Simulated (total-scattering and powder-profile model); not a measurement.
# Preferred orientation in the powder pattern of BaMoP₂O₈

BaMoP₂O₈, triclinic, space group P1̄ (No. 2), a = 4.974 Å, b = 5.002 Å, c = 7.978 Å, α = 86.3°, β = 86.8° and γ = 64.6° (computed by DFT). The lines were simulated for Mo Kα₁ and Kα₂ radiation, once for crystallites that point in all directions alike and once for a sample with a preferred orientation. Lines that stand closer than their width are drawn as one, and each pattern is scaled to its own strongest.

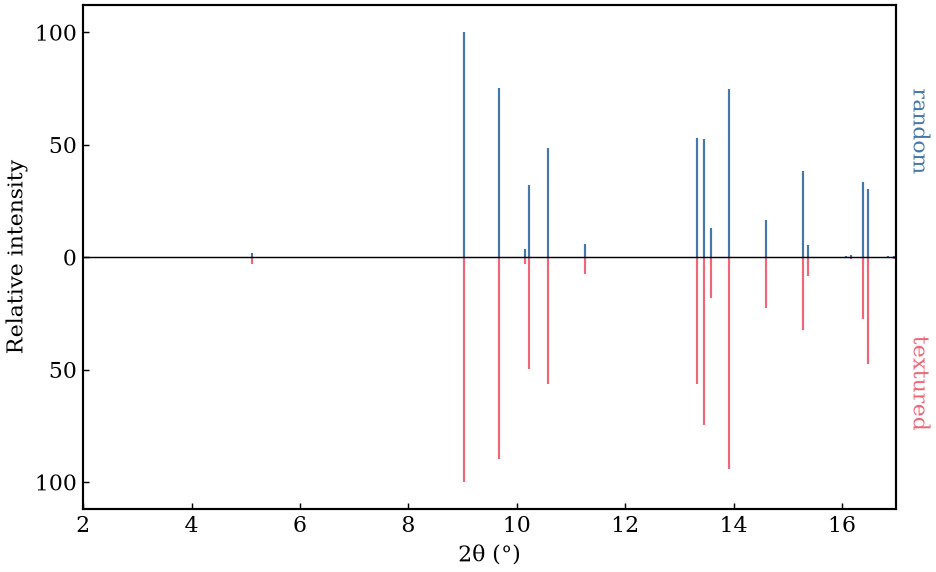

(102) at 13.5° changes most, from 53 % to 74 % of the strongest peak. The texture follows the March–Dollase function with parameter 1.2, over 1: crystallites lie mostly with (010) planes standing on the sample's surface, as needles do, and reflections of planes near to (010) lose. Positions don't change, so such a pattern still fits the lattice but not the intensities that the structure alone would give. The run says nothing on whether this crystal structure is the stable one.
